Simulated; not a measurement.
**The substitutional impurity C_O in MgO (Fm-3m) at charge 0**

One charge state (0) of a substitutional impurity in MgO (Fm-3m), run in a cell of 54 host atoms with 1 O taken out and 1 C put in.

Method: plane-wave PAW DFT, r2SCAN; relaxation and single points of a defect supercell.

## 1. The starting structure

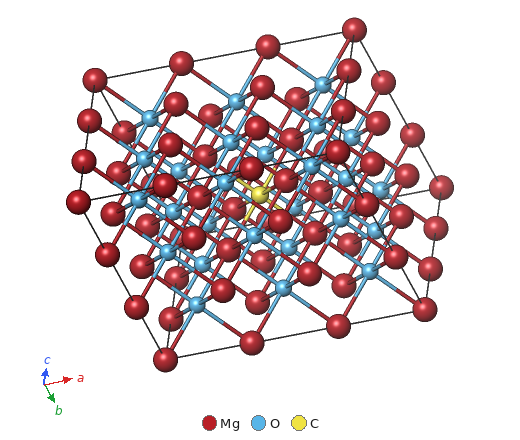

Start, viewed from a free direction; magnesium red, oxygen blue, carbon yellow. Bonds to atoms that aren't drawn are left out. Some periodic images of atoms are drawn too.

The cell holds 54 atoms: 27 Mg, 26 O and 1 C. Its edges and angles: a = 8.925 Å, b = 8.925 Å, c = 8.925 Å, α = 60.0°, β = 60.0°, γ = 60.0°. It derives from MgO (space group Fm-3m). Nearest the centre at fractional (0.500, 0.500, 0.500): C28 at 0.00 Å, Mg51 at 2.10 Å, Mg47 at 2.10 Å, Mg35 at 2.10 Å, Mg45 at 2.10 Å, Mg29 at 2.10 Å, Mg33 at 2.10 Å, O30 at 2.98 Å.

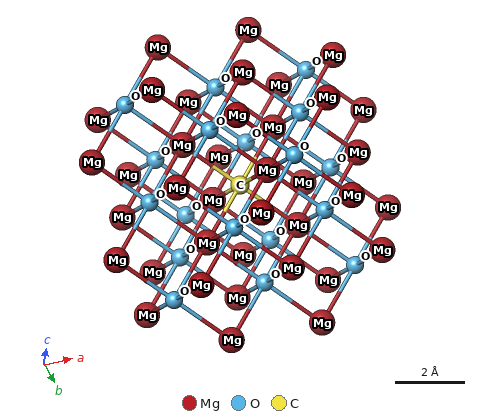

The atoms within 5 Å of the centre.

As a file:

```xyz
54
Lattice="0.0000 6.3112 6.3112 6.3112 0.0000 6.3112 6.3112 6.3112 0.0000" Properties=species:S:1:pos:R:3 pbc="T T T"
Mg    0.0000    0.0000    0.0000
O     2.1037    2.1037    2.1037
Mg    2.1037    2.1037    0.0000
O     4.2075    4.2075    2.1037
Mg    4.2075    4.2075    0.0000
O     6.3112    6.3112    2.1037
Mg    2.1037    0.0000    2.1037
O     4.2075    2.1037    4.2075
Mg    4.2075    2.1037    2.1037
O     6.3112    4.2075    4.2075
Mg    6.3112    4.2075    2.1037
O     8.4150    6.3112    4.2075
Mg    4.2075    0.0000    4.2075
O     6.3112    2.1037    6.3112
Mg    6.3112    2.1037    4.2075
O     8.4150    4.2075    6.3112
Mg    8.4150    4.2075    4.2075
O    10.5187    6.3112    6.3112
Mg    0.0000    2.1037    2.1037
O     2.1037    4.2075    4.2075
Mg    2.1037    4.2075    2.1037
O     4.2075    6.3112    4.2075
Mg    4.2075    6.3112    2.1037
O     6.3112    8.4150    4.2075
Mg    2.1037    2.1037    4.2075
O     4.2075    4.2075    6.3112
Mg    4.2075    4.2075    4.2075
C     6.3112    6.3112    6.3112
Mg    6.3112    6.3112    4.2075
O     8.4150    8.4150    6.3112
Mg    4.2075    2.1037    6.3112
O     6.3112    4.2075    8.4150
Mg    6.3112    4.2075    6.3112
O     8.4150    6.3112    8.4150
Mg    8.4150    6.3112    6.3112
O    10.5187    8.4150    8.4150
Mg    0.0000    4.2075    4.2075
O     2.1037    6.3112    6.3112
Mg    2.1037    6.3112    4.2075
O     4.2075    8.4150    6.3112
Mg    4.2075    8.4150    4.2075
O     6.3112   10.5187    6.3112
Mg    2.1037    4.2075    6.3112
O     4.2075    6.3112    8.4150
Mg    4.2075    6.3112    6.3112
O     6.3112    8.4150    8.4150
Mg    6.3112    8.4150    6.3112
O     8.4150   10.5187    8.4150
Mg    4.2075    4.2075    8.4150
O     6.3112    6.3112   10.5187
Mg    6.3112    6.3112    8.4150
O     8.4150    8.4150   10.5187
Mg    8.4150    8.4150    8.4150
O    10.5187   10.5187   10.5187
```

Known beforehand: the electronic dielectric constant, 3.24, and the static one, 10.37, from a response run on this crystal (DFPT, PBEsol) at that run's own cell.

The cell's shortest repeat is 8.9 Å.

## 2. Relaxing the atoms, r2SCAN

Random displacements of about 0.05 Å break the site symmetry at the start, so that the relaxation can reach a distorted minimum if there is one. Forces are taken at one point at (¼, ¼, ¼).

Input file q0.relax/input.yaml:

```yaml
crystal:
  lattice:
    - [0.0, 2.10374764, 2.10374764]
    - [2.10374764, 0.0, 2.10374764]
    - [2.10374764, 2.10374764, 0.0]
  atoms:
    - { symbol: Mg, position: [0.0, 0.0, 0.0] }
    - { symbol: O, position: [0.5, 0.5, 0.5] }
  supercell: [3, 3, 3]
  defects: [{ substitution: { at: 27, symbol: C } }]
basis:
  ecutwfc: 500
  xc_grid: 2
hamiltonian:
  xc: r2scan
  pseudopotentials: { kind: paw, paw: { folder: soft_1 } }
kpoints:
  mp_grid: { grid: [1, 1, 1], shift: [0.25, 0.25, 0.25] }
scf:
  occupations: { method: fixed }
  max_iter: 80
output:
  forces: true
  charged_corrections: { epsilon: 3.24, static_epsilon: 10.37 }
relax:
  f_tol: 0.02
  max_steps: 80
  random_displacement: { amplitude: 0.05, seed: 6731 }
checkpoint:
  write: "../q0.relax.run"
  compress: false
  write_wavefunctions: true
  write_every: 100000
```

Run with:

```sh
dft run input.yaml --threads 4 --pin off --max-ram 15073MiB --backend cpu --events-out ev --progress --plain --runs-dir out
```

Numbers of over 12 decimals in the logs are rounded to 6 here.

The log of the run:

```text
[... repeated set-up lines and file paths are left out, and long positions are rounded to six places ...]
Engine: dft, aarch64-unknown-linux-gnu
Pseudopotentials: kind: paw
Pseudopotential: Mg, paw, valence charge 10, recommended cutoff 500 eV (meta_gga), soft_1/Mg.paw
Pseudopotential: O, paw, valence charge 6, recommended cutoff 500 eV (meta_gga), soft_1/O.paw
Pseudopotential: C, paw, valence charge 4, recommended cutoff 500 eV (meta_gga), soft_1/C.paw
Functional definition: r2SCAN
  parameter k0 = 0.174
  parameter k1 = 0.065
  parameter a1 = 4.9479
  exchange = r2scan_x(k0 = k0, k1 = k1, a1 = a1)
  correlation = r2scan_c
Crystal: 54 atoms, lattice volume = 502.776 Å³
Basis set: ecut = 500 eV, 12675 PW (Γ), exchange–correlation on 144×144×144 points (8 copies of the dense FFT grid, shifted against one another)
Bands: 269, of which v1, the nominal top of the filled ones, is band 215 counted from 1 (214 counted from 0)
Symmetry: 1 space group operations
k-points: 1
Non-local potential: Mg, projectors of the file, l = 0: 3, l = 1: 2, l = 2: 1
Non-local potential: O, projectors of the file, l = 0: 2, l = 1: 2, l = 2: 1
Non-local potential: C, projectors of the file, l = 0: 2, l = 1: 2, l = 2: 1
PAW form: soft (Blöchl's): semilocal exchange-correlation on the pseudo side does not see the compensation charge
PAW frozen core: Mg, regenerated for the run's functional (the file was generated under x = pbe(κ = 0.804, μ = 0.219515), c = pbe(β = 0.066725))
PAW frozen core: O, regenerated for the run's functional (the file was generated under x = pbe(κ = 0.804, μ = 0.219515), c = pbe(β = 0.066725))
PAW frozen core: C, regenerated for the run's functional (the file was generated under x = pbe(κ = 0.804, μ = 0.219515), c = pbe(β = 0.066725))
PAW one-centre angular grid: Mg, 302 points (default); XC on 224 Gauss nodes
PAW one-centre angular grid: O, 302 points (default); XC on 160 Gauss nodes
PAW one-centre angular grid: C, 302 points (default); XC on 219 of its mesh's 2255 points in the sphere
Initial density: superposition of atomic densities (chi_scale 0.1, normalization cell, long waves kept (reshape's long-wave potential 0.29 eV rms))
Initial wavefunctions: pseudopotential atomic-orbital guess
Functional: x = r2scan, c = r2scan; τ floored in thin density (d = 2e-4 eV/Å³)
SCF iter   1: F=—  HF=-67122.162763 eV  |F-HF|=—  |Δ(HF+E_count)|=         —  Δρ=9.35e-2  dr2=5.56e1  dr2_τ=2.84e0  ethr=3.10e-3  ⟨swp⟩=5.0  Hψ=770  notcnv=0  defer=52
preconditioner: auto → Resta (q_TF=auto, 2.658 Å⁻¹)  ε∞=3.1  [insulator: Δε(μ)=0.052 eV  Ē_g=16.898 eV  n_scr=168 (ndim 8)  ℏωp=24.2 eV  f_vac=0.000  ε∞_Penn≈3.1]
SCF iter   2: F=—  HF=-67124.211672 eV  |F-HF|=—  |Δ(HF+E_count)|=    2.05e0  Δρ=5.09e-2  dr2=1.05e1  dr2_τ=1.51e0  ethr=3.10e-3  ⟨swp⟩=3.0  Hψ=481  notcnv=0  defer=52
SCF iter   3: F=—  HF=-67125.866189 eV  |F-HF|=—  |Δ(HF+E_count)|=    1.65e0  Δρ=3.49e-2  dr2=4.19e0  dr2_τ=2.22e-1  ethr=2.45e-3  ⟨swp⟩=2.0  Hψ=371  notcnv=0  defer=52
SCF iter   4: F=—  HF=-67126.857532 eV  |F-HF|=—  |Δ(HF+E_count)|=   9.91e-1  Δρ=2.64e-2  dr2=2.45e0  dr2_τ=1.48e-1  ethr=9.75e-4  ⟨swp⟩=2.0  Hψ=370  notcnv=0  defer=52
SCF iter   5: F=—  HF=-67127.213469 eV  |F-HF|=—  |Δ(HF+E_count)|=   3.56e-1  Δρ=2.92e-2  dr2=2.89e0  dr2_τ=6.83e-2  ethr=5.69e-4  ⟨swp⟩=2.0  Hψ=307  notcnv=0  defer=52
SCF iter   6: F=—  HF=-67127.051750 eV  |F-HF|=—  |Δ(HF+E_count)|=   1.62e-1  Δρ=1.77e-2  dr2=1.11e0  dr2_τ=2.81e-2  ethr=5.69e-4  ⟨swp⟩=2.0  Hψ=288  notcnv=0  defer=48
SCF iter   7: F=—  HF=-67127.143069 eV  |F-HF|=—  |Δ(HF+E_count)|=   9.13e-2  Δρ=2.18e-2  dr2=1.62e0  dr2_τ=3.92e-2  ethr=2.58e-4  ⟨swp⟩=2.0  Hψ=307  notcnv=0  defer=52
SCF iter   8: F=—  HF=-67127.113486 eV  |F-HF|=—  |Δ(HF+E_count)|=   2.96e-2  Δρ=2.09e-2  dr2=1.47e0  dr2_τ=2.46e-2  ethr=2.58e-4  ⟨swp⟩=2.0  Hψ=225  notcnv=0  defer=46
SCF iter   9: F=—  HF=-67127.089552 eV  |F-HF|=—  |Δ(HF+E_count)|=   2.39e-2  Δρ=1.94e-2  dr2=1.31e0  dr2_τ=2.25e-2  ethr=2.58e-4  ⟨swp⟩=2.0  Hψ=225  notcnv=0  defer=45
[...]
SCF iter  74: F=—  HF=-67127.058667 eV  |F-HF|=—  |Δ(HF+E_count)|=   3.53e-4  Δρ=1.21e-2  dr2=5.05e-1  dr2_τ=1.88e-2  ethr=8.65e-5  ⟨swp⟩=2.0  Hψ=225  notcnv=0  defer=45
SCF iter  75: F=—  HF=-67127.059386 eV  |F-HF|=—  |Δ(HF+E_count)|=   7.18e-4  Δρ=1.79e-2  dr2=1.11e0  dr2_τ=3.89e-2  ethr=8.65e-5  ⟨swp⟩=2.0  Hψ=225  notcnv=0  defer=45
SCF iter  76: F=—  HF=-67127.058613 eV  |F-HF|=—  |Δ(HF+E_count)|=   7.72e-4  Δρ=1.19e-2  dr2=4.90e-1  dr2_τ=1.84e-2  ethr=8.65e-5  ⟨swp⟩=2.0  Hψ=225  notcnv=0  defer=45
SCF iter  77: F=—  HF=-67127.059039 eV  |F-HF|=—  |Δ(HF+E_count)|=   4.25e-4  Δρ=1.78e-2  dr2=1.10e0  dr2_τ=3.77e-2  ethr=8.65e-5  ⟨swp⟩=2.0  Hψ=225  notcnv=0  defer=45
SCF iter  78: F=—  HF=-67127.059230 eV  |F-HF|=—  |Δ(HF+E_count)|=   1.92e-4  Δρ=1.20e-2  dr2=4.99e-1  dr2_τ=1.83e-2  ethr=8.65e-5  ⟨swp⟩=1.0  Hψ=498  notcnv=0
SCF iter  79: F=—  HF=-67127.059614 eV  |F-HF|=—  |Δ(HF+E_count)|=   3.83e-4  Δρ=1.77e-2  dr2=1.09e0  dr2_τ=3.74e-2  ethr=8.65e-5  ⟨swp⟩=1.0  Hψ=498  notcnv=0
SCF iter  80: F=—  HF=-67127.059212 eV  |F-HF|=—  |Δ(HF+E_count)|=   4.02e-4  Δρ=1.20e-2  dr2=5.01e-1  dr2_τ=1.83e-2  ethr=8.65e-5  ⟨swp⟩=1.0  Hψ=498  notcnv=0
Error: did not converge after 80 iterations: dr2 = 5.01e-1 (threshold 1.00e-5), under the density mixer `msr1`, which `scf.mixing.algorithm: auto` chose by the deck's other keys (type `scf.mixing.algorithm: msr1` to keep it); [...]
```

Wall time 70 s (4 threads of Arm Neoverse V1, shared host); peak memory 1.3 GiB.

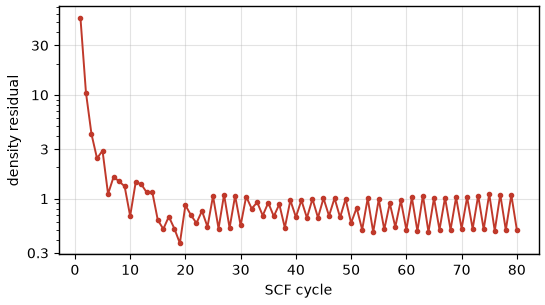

Residual by cycle in this run.

The run stopped without converging, so none of its numbers is a property of the system.

After 80 cycles the residual stands at 0.50, against 0.96 at cycle 41 and a least value of 0.37. The cap of 80 cycles in the input ended the loop.

The program's message: “Error: did not converge after 80 iterations: dr2 = 5.01e-1 (threshold 1.00e-5), under the density mixer `msr1`, which `scf.mixing.algorithm: auto` chose by the deck's other keys (type `scf.mixing.algo …”

## 3. Geometry

Each atom starts 0.05 Å or so off its site in a random direction: a symmetric start keeps its symmetry, and would miss off-centre moves and Jahn–Teller distortions. Forces are taken at one point at (¼, ¼, ¼).

The mend: a small smearing, so that levels that cross can share an electron.

q0.relax_smeared/input.yaml, as its differences from q0.relax/input.yaml of step 2:

```diff
@@ -19,3 +19,3 @@
 scf:
-  occupations: { method: fixed }
+  occupations: { method: fermi_dirac, width: 0.01 }
   max_iter: 80
@@ -29,3 +29,3 @@
 checkpoint:
-  write: "../q0.relax.run"
+  write: "../q0.relax_smeared.run"
   compress: false
```

The log of the run:

```text
[...]
Crystal: 54 atoms, lattice volume = 502.776 Å³
Basis set: ecut = 500 eV, 12675 PW (Γ), exchange–correlation on 144×144×144 points (8 copies of the dense FFT grid, shifted against one another)
Bands: 269, of which v1, the nominal top of the filled ones, is band 215 counted from 1 (214 counted from 0)
Symmetry: 1 space group operations
k-points: 1
[...]
SCF iter   1: F=—  HF=-67122.145317 eV  |F-HF|=—  |Δ(HF+E_count)|=         —  Δρ=9.33e-2  dr2=5.55e1  dr2_τ=2.85e0  ethr=3.10e-3  ⟨swp⟩=6.0  Hψ=1008  notcnv=0  defer=13
[...]
SCF iter  17: F=-67127.089269 eV  HF=-67127.089270 eV  |F-HF|=1.16e-6  |Δ(HF+E_count)|=   2.29e-7  Δρ=3.31e-5  dr2=3.56e-6  dr2_τ=2.19e-7  ethr=2.33e-9  ⟨swp⟩=2.0  Hψ=781  notcnv=0
SCF 1 converged in 17 iterations: F = -67127.089269 eV  dr2 = 3.56e-6
[...]
relax step   1: F+E_penalty+E_count = -67127.08926932 eV  Δ(F+E_penalty+E_count) = +0.000e0 eV  max|allowed force component| = 1.891e0 eV/Å  Δτ_max = 0.0000 Å  (17 SCF iters, dr2 threshold 1.00e-5 eV, accepted)
[... the SCF cycles and remarks between the steps are left out from here to the last step ...]
relax step   2: F+E_penalty+E_count = -67127.76918672 eV  Δ(F+E_penalty+E_count) = -6.799e-1 eV  max|allowed force component| = 8.436e-1 eV/Å  Δτ_max = 0.0663 Å  (13 SCF iters, dr2 threshold 1.00e-4 eV, accepted)
relax step   3: F+E_penalty+E_count = -67126.86166154 eV  Δ(F+E_penalty+E_count) = +9.075e-1 eV  max|allowed force component| = 1.197e0 eV/Å  Δτ_max = 0.2000 Å  (11 SCF iters, dr2 threshold 4.45e-5 eV, rejected (line search))
relax step   4: F+E_penalty+E_count = -67128.09902777 eV  Δ(F+E_penalty+E_count) = -3.298e-1 eV  max|allowed force component| = 1.521e-1 eV/Å  Δτ_max = 0.0588 Å  (21 SCF iters, accepted)
relax step   5: F+E_penalty+E_count = -67128.08680545 eV  Δ(F+E_penalty+E_count) = +1.222e-2 eV  max|allowed force component| = 1.820e-1 eV/Å  Δτ_max = 0.0397 Å  (13 SCF iters, dr2 threshold 1.45e-6 eV, rejected (line search))
relax step   6: F+E_penalty+E_count = -67128.11561341 eV  Δ(F+E_penalty+E_count) = -1.659e-2 eV  max|allowed force component| = 4.267e-2 eV/Å  Δτ_max = 0.0170 Å  (16 SCF iters, accepted)
SCF iter   1: F=—  HF=-67128.116765 eV  |F-HF|=—  |Δ(HF+E_count)|=         —  Δρ=2.89e-3  dr2=2.93e-2  dr2_τ=3.62e-3  ethr=8.02e-5  ⟨swp⟩=5.0  Hψ=538  notcnv=0  defer=35
[...]
SCF iter  13: F=-67128.116960 eV  HF=-67128.116960 eV  |F-HF|=2.02e-8  |Δ(HF+E_count)|=   1.29e-8  Δρ=3.88e-6  dr2=5.21e-8  dr2_τ=4.25e-10  ethr=2.33e-11  ⟨swp⟩=2.0  Hψ=713  notcnv=0
SCF 7 converged in 13 iterations: F = -67128.116960 eV  dr2 = 5.21e-8
relax step   7: F+E_penalty+E_count = -67128.11695952 eV  Δ(F+E_penalty+E_count) = -1.346e-3 eV  max|allowed force component| = 1.521e-2 eV/Å  Δτ_max = 0.0058 Å  (13 SCF iters, accepted)
NSCF: frozen V_eff on 1 k-points
the band table was solved once a step of the walk had ended and its energy, with any forces and stress, was formed, with the checks that follow a solve (1007 applications of the Hamiltonian). They found nothing against the state; [...]
iter 1 solved again at ethr=1.22e-11 eV; its pass at ethr=3.10e-3 eV (dr2=5.23e-8 eV) is discarded
[...]
SCF iter   3: F=-67128.116960 eV  HF=-67128.116960 eV  |F-HF|=1.21e-9  |Δ(HF+E_count)|=   3.81e-9  Δρ=2.87e-7  dr2=1.72e-9  dr2_τ=1.17e-11  ethr=1.21e-11  ⟨swp⟩=2.0  Hψ=580  notcnv=0
SCF 8 converged in 3 iterations: F = -67128.116960 eV  dr2 = 1.72e-9
[...]
SCF converged after 3 iterations
Free energy (F): -67128.116960 eV
[...]
Internal energy: -67128.089279 eV  (E = F + TS)
E sigma→0 (E₀):  -67128.103119 eV
Entropy (-TS):   -0.027680 eV (-0.513 meV/atom)
Fermi energy:    9.552631 eV
[...]
--- Forces (eV/Å), atoms counted from 1 ---
  atom   1  Mg    -0.00298509    -0.00048307    -0.00407634
  atom   2  O      0.00606239     0.00671221    -0.00248132
  [... 9 atoms left out ...]
  atom  12  O     -0.00212725    -0.00295970    -0.00498146
  [... 15 atoms left out ...]
  atom  28  C     -0.00008054     0.00666277     0.00146236
  atom  29  Mg    -0.00213088     0.00690292    -0.00039132
  atom  30  O     -0.00686901    -0.00256587     0.00699975
  [... 1 atom left out ...]
  atom  32  O     -0.00007768    -0.00491053     0.00524776
  atom  33  Mg    -0.00012164     0.00017605     0.00888760
  [... 1 atom left out ...]
  atom  35  Mg     0.00313869    -0.00991314    -0.00189438
  [... 9 atoms left out ...]
  atom  45  Mg    -0.00357323     0.01439019     0.00173004
  [... 1 atom left out ...]
  atom  47  Mg    -0.00820382    -0.00630013    -0.00797233
  [... 3 atoms left out ...]
  atom  51  Mg     0.00444827    -0.00945853    -0.01601832
  [... 3 atoms left out ...]
  max |Σ_I F_I| component: 4.45e-2 eV/Å
--- Band table (eV) ---
[...]
--- Relaxed structure (7 steps of the walk, 5 accepted, 0 SCFs on fresh bases) ---
  F+E_penalty+E_count = -67128.11695952 eV   max|allowed force component| = 1.521e-2 eV/Å
  atoms:
    - { symbol: Mg, position: [-0.000431, -0.000637, 0.001080] }
    - { symbol: O, position: [0.166001, 0.165445, 0.167389] }
    [... 9 atoms left out ...]
    - { symbol: O, position: [0.165077, 0.499312, 0.835646] }
    [... 15 atoms left out ...]
    - { symbol: C, position: [0.499592, 0.499367, 0.500993] }
    - { symbol: Mg, position: [0.327925, 0.328692, 0.667445] }
    - { symbol: O, position: [0.500020, 0.499752, 0.839393] }
    [... 1 atom left out ...]
    - { symbol: O, position: [0.499635, 0.833139, 0.167115] }
    - { symbol: Mg, position: [0.328288, 0.665246, 0.329933] }
    [... 1 atom left out ...]
    - { symbol: Mg, position: [0.333381, 0.669839, 0.672728] }
    [... 9 atoms left out ...]
    - { symbol: Mg, position: [0.665733, 0.328790, 0.329397] }
    [... 1 atom left out ...]
    - { symbol: Mg, position: [0.670808, 0.333420, 0.672320] }
    [... 3 atoms left out ...]
    - { symbol: Mg, position: [0.671405, 0.669944, 0.334646] }
    [... 3 atoms left out ...]
```

Run time: 2.4 min. Hardware: 4 threads; peak memory 1.5 GiB.

Step by step:

```csv
step,energy less that of the first step (eV),largest force component (eV/Å)
1,0.0000,1.8913
2,-0.6799,0.8436
3,0.2276,1.1972
4,-1.0098,0.1521
5,-0.9975,0.1820
6,-1.0263,0.0427
7,-1.0277,0.0152
```

Relaxation steps 3, 5 were tried and not accepted.

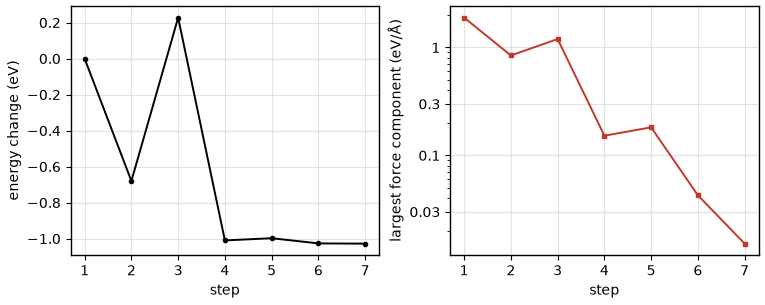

Energy and largest force along the relaxation.

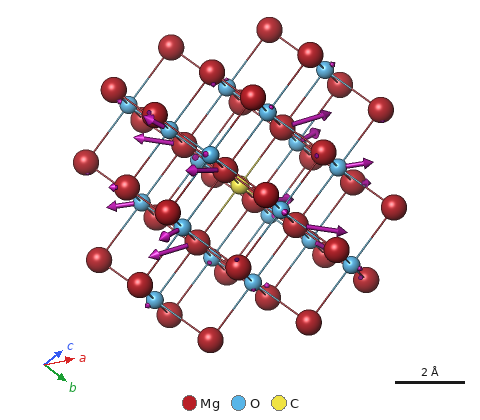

Displacements in the relaxation from the typed sites near the centre, exaggerated, the mean shift taken out; the longest in the cell stands for 0.07 Å.

The atoms that moved most (Å, from the sites as typed, ahead of the random displacement, the mean shift of all atoms taken out):

| atom | dx | dy | dz | length |
| --- | --- | --- | --- | --- |
| Mg47 | 0.034 | 0.058 | 0.034 | 0.075 |
| Mg33 | -0.033 | -0.057 | -0.034 | 0.074 |
| Mg51 | 0.027 | 0.034 | 0.058 | 0.072 |
| Mg45 | -0.056 | -0.035 | -0.028 | 0.071 |
| Mg35 | 0.056 | 0.034 | 0.027 | 0.071 |
| Mg29 | -0.027 | -0.033 | -0.056 | 0.071 |
| O26 | -0.035 | -0.035 | -0.006 | 0.050 |
| O46 | 0.006 | 0.035 | 0.034 | 0.049 |

The largest force component ends at 0.0152 eV/Å, within the tolerance of 0.02 eV/Å. The energy fell by 1.03 eV, counted from the randomly displaced start.

Neighbours of C28 at the end:

```
atom  distance (Å)
Mg45         2.160
Mg35         2.160
Mg29         2.161
Mg33         2.161
Mg51         2.161
Mg47         2.162
 O32         2.980
 O16         2.980
 O40         2.981
 O24         2.981
 O44         2.986
 O12         2.986
 O34         3.020
 O22         3.021
 O10         3.023
 O46         3.024
```

(Part 1 of 2 ends here.)

[Logs are printed without paths, hosts, clocks, repeated set-up lines and the standing remarks that a program may print on its own settings, such as how far it seeks lower states.]

[Hosts, paths, dates, database ids (printed as entryN), source tags and the programs' standing remarks are cut or masked in the printed files.]

[A defect's name tells the site on which it was built; relaxed atoms can leave that site.]

[For some hosts the program warned that the k-mesh of the response run may be too coarse for force constants and the static dielectric constant; such warnings are not shown here.]
